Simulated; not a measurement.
# CH₅FO₂Si: a spread of methods and bases, part 2 of 2

Gaussian basis; the settings change from run to run.

### Step 9. B97M-V/def2-mTZVPP

This run has charge -1, multiplicity 2.

The input, in.yaml:

```yaml
crystal:
  periodic: [false, false, false]
  atoms:
    - {symbol: O, position_ang: [-1.076584, -0.939804, -0.902908]}
    - {symbol: C, position_ang: [-0.313203, -0.939167, 0.309221]}
    - {symbol: Si, position_ang: [0.551291, 0.718518, 0.446692]}
    - {symbol: O, position_ang: [1.404973, 1.004900, -0.911600]}
    - {symbol: F, position_ang: [-0.632804, 1.791387, 0.590057]}
    - {symbol: H, position_ang: [-1.814468, -0.334048, -0.790320]}
    - {symbol: H, position_ang: [0.418778, -1.745669, 0.212587]}
    - {symbol: H, position_ang: [-0.934503, -1.182556, 1.180363]}
    - {symbol: H, position_ang: [1.463385, 0.901550, 1.594179]}
    - {symbol: H, position_ang: [1.016433, 0.673689, -1.725372]}
basis:
  gaussian: {orbitals: def2-mTZVPP}
total_charge: -1
magnetization: {spin_polarized: true, initial_magnetization: 1}
hamiltonian: {xc: {name: B97M-V}}
output: {forces: true}
```

Run with:

```bash
$ dft run in.yaml --threads 4 --pin off --events-out ev --progress --plain --max-ram 10444MiB
```

What it wrote:

```text
Functional definition: B97M-V
  name "B97M-V"
  cite "Mardirossian & Head-Gordon, J. Chem. Phys. 142, 074111 (2015) doi:10.1063/1.4907719"
  cite "Becke, J. Chem. Phys. 107, 8554 (1997) doi:10.1063/1.475007"
  cite "Vydrov & Van Voorhis, J. Chem. Phys. 133, 244103 (2010) doi:10.1063/1.3521275"
  # Of w^i u^j: cxij and so on, Table III.
  parameter cx00 = 1.000
  parameter cx01 = 1.308
  parameter cx02 = 1.901
  parameter cx10 = 0.416
  parameter cx11 = 3.070
  parameter css00 = 1.000
  parameter css02 = -1.855
  parameter css10 = -5.668
  parameter css32 = -20.497
  parameter css42 = -20.364
  parameter cos00 = 1.000
  parameter cos01 = 1.573
  parameter cos03 = -6.298
  parameter cos10 = 2.535
  parameter cos32 = -6.427
  parameter b = 6.0
  parameter c = 0.01
  gx(w, u) = cx00 + cx01*u + cx02*u^2 + (cx10 + cx11*u)*w
  gss(w, u) = css00 + css02*u^2 + css10*w + (css32*w^3 + css42*w^4)*u^2
  gos(w, u) = cos00 + cos01*u + cos03*u^3 + cos10*w + cos32*w^3*u^2
  exchange = spin_sum(e_x_unif_s*gx(b97_w, b97_u_x))
  correlation = spin_sum(e_c_pw_mod_same_spin*gss(b97_w, b97_u_same))
      + integral(e_c_pw_mod_opposite_spin*gos(b97_w_opposite, b97_u_opposite)) + vv10(b, c)
1172 factors; their error is unknown
mean field evaluation 1: about -15802.0023 eV, gradient 3.6e1 eV
mean field evaluation 2: about -15793.1648 eV, gradient 5.9e1 eV
mean field evaluation 4: about -15806.8828 eV, gradient 3.5e0 eV
mean field evaluation 8: about -15806.9384 eV, gradient 1.5e-1 eV
mean field evaluation 16: about -15806.9200 eV, gradient 7.6e-4 eV
mean field evaluation 32: about -15806.8044 eV, gradient 1.6e0 eV
mean field -15806.91999099 eV, -580.8935953539 hartree, gradient 1.0e-5 eV, S^2 0.751527; 3 other end points of the search recorded, 0 dependent functions left out
the calculation of the forces begins
reference -15806.92005143 eV, -580.8935975750 hartree; 26, 25 occupied and 117, 118 virtual orbitals, 1172 factors
Total energy: -15806.92005143 eV, -580.8935975750 hartree
Atom 0 at    -1.076584    -0.939804    -0.902908 Å, force    -0.559712    -1.231083    -1.596608 eV/Å
Atom 1 at    -0.313203    -0.939167     0.309221 Å, force     0.946139     0.513007     1.165330 eV/Å
Atom 2 at     0.551291     0.718518     0.446692 Å, force     0.100322    -0.723291     0.496932 eV/Å
Atom 3 at     1.404973     1.004900    -0.911600 Å, force     1.194633     0.449960    -0.019677 eV/Å
Atom 4 at    -0.632804     1.791387     0.590057 Å, force    -0.706678     0.574291     0.441363 eV/Å
Atom 5 at    -1.814468    -0.334048    -0.790320 Å, force    -0.477602     0.623004     0.090101 eV/Å
Atom 6 at     0.418778    -1.745669     0.212587 Å, force    -0.060329     0.054412    -0.053984 eV/Å
Atom 7 at    -0.934503    -1.182556     1.180363 Å, force    -0.023847     0.020142    -0.038606 eV/Å
Atom 8 at     1.463385     0.901550     1.594179 Å, force     0.092193     0.126970     0.030519 eV/Å
Atom 9 at     1.016433     0.673689    -1.725372 Å, force    -0.505119    -0.407413    -0.515370 eV/Å
Dipole moment:    -0.190917    -0.185782     0.034281 e Å
```

Run time: 7.5 s. Hardware: 4 threads, shared host.

Largest force 2.092 eV/Å, ⟨S²⟩ 0.752.

### Step 10. PBE0-DH/STO-3G

This run has unrestricted orbitals, a grid of angular degree 47.

Changes to in.yaml since step 9:

```diff
@@ -14,6 +14,4 @@
 basis:
-  gaussian: {orbitals: def2-mTZVPP}
-total_charge: -1
-magnetization: {spin_polarized: true, initial_magnetization: 1}
-hamiltonian: {xc: {name: B97M-V}}
-output: {forces: true}
+  gaussian: {orbitals: STO-3G, final_grid: {core_spheres: 20, valence_spheres: 16, degree: 47}}
+magnetization: {spin_polarized: true, initial_magnetization: 0}
+hamiltonian: {xc: {name: PBE0-DH}}
```

The command is unchanged.

What it wrote:

```text
Functional definition: PBE0-DH
  name "PBE0-DH"
  cite "Brémond & Adamo, J. Chem. Phys. 135, 024106 (2011) doi:10.1063/1.3604569"
  cite "Perdew, Burke & Ernzerhof, Phys. Rev. Lett. 77, 3865 (1996) doi:10.1103/PhysRevLett.77.3865"
  parameter a = 1/2
  parameter c = 1/8
  exchange = (1 - a)*pbe_x + a*exact_x
  correlation = (1 - c)*pbe_c + c*(mp2_os + mp2_ss)
456 factors; integrals over basis functions are off by at most 3.6e-5 eV
mean field evaluation 1: about -15589.4668 eV, gradient 2.1e1 eV
mean field evaluation 2: about -15589.5173 eV, gradient 2.1e1 eV
mean field evaluation 4: about -15592.5611 eV, gradient 1.2e0 eV
mean field evaluation 8: about -15592.5693 eV, gradient 8.7e-3 eV
mean field -15592.56934964 eV, -573.0163545763 hartree, gradient 1.8e-6 eV, S^2 0.000000; 0 other end points of the search recorded, 0 dependent functions left out
9 core orbitals not correlated: weight in the atoms' cores, before any rotation towards them, 0.999 or more for the frozen orbitals, at most 0.000 for the correlated occupied ones
reference -15592.56936044 eV, -573.0163549731 hartree; 16, 16 occupied and 9, 9 virtual orbitals, 456 factors
second order -6.16114127 eV of doubles, -0.00000000 eV of singles
Total energy: -15593.33950310 eV, -573.0446571938 hartree
```

It took 0.9 s on 4 threads, shared host.

⟨S²⟩ 0.000.

### Step 11. All runs side by side

```csv
level,charge,multiplicity,geometry,functions,energy (eV),time
wB97X/cc-pVTZ,0,1,relaxed,224,-15831.342,3.6 s
B2PLYP/cc-pVDZ,-1,2,"shaken, point charge",99,-15793.725,6 s
BHLYP/x2c-TZVPPall,0,1,shaken,236,-15829.816,1.6 s
PBE0-DH/def2-SVP,0,1,relaxed,99,-15787.978,3.1 s
PBE/def2-TZVPD,0,1,"relaxed, point charge",245,-15801.488,1.6 s
r2SCAN0/aug-cc-pVTZ,1,2,relaxed,349,-15797.891,11 s
r2SCAN0/aug-pcseg-2,0,1,relaxed,349,-15808.281,9.5 s
B97M-V/def2-mTZVPP,-1,2,relaxed,143,-15806.920,7.5 s
PBE0-DH/STO-3G,0,1,relaxed,34,-15593.340,0.9 s
```

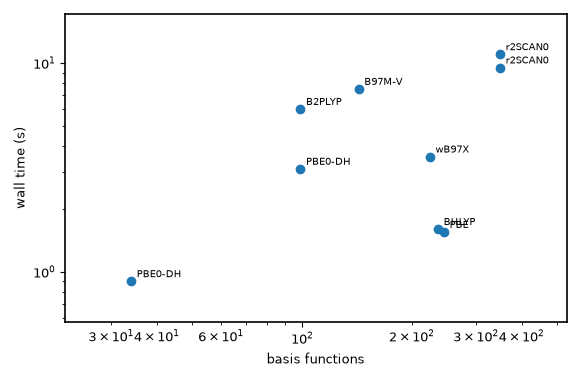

Wall time against the number of basis functions (shared host).

### Step 12. Outcome

The summary covers parts 1 to 2.

| quantity | value |
| --- | --- |
| runs | 9 |
| quickest | PBE0-DH/STO-3G, 0.9 s |
| slowest | r2SCAN0/aug-cc-pVTZ, 11 s |
| spread of total energies, same state and geometry | 238.0 eV |
| dipole, same state and geometry | 1.33 to 1.37 D |

**Reading.** r2SCAN0/aug-cc-pVTZ took 12 times as long as PBE0-DH/STO-3G. The jobs differ in tasks and options as well as level. Total energies at one charge and spin differ by 238 eV between levels, so only differences within one level mean anything. Some of these runs are scalar-relativistic and others not, which shifts the totals of all-electron atoms past neon by eV; core potentials, where a basis has them, take the core out of the total altogether. At the PBE0-D4/def2-TZVP geometry and in the same state, runs without warnings or point charges leave forces up to 0.41 eV/Å (r2SCAN0/aug-pcseg-2).
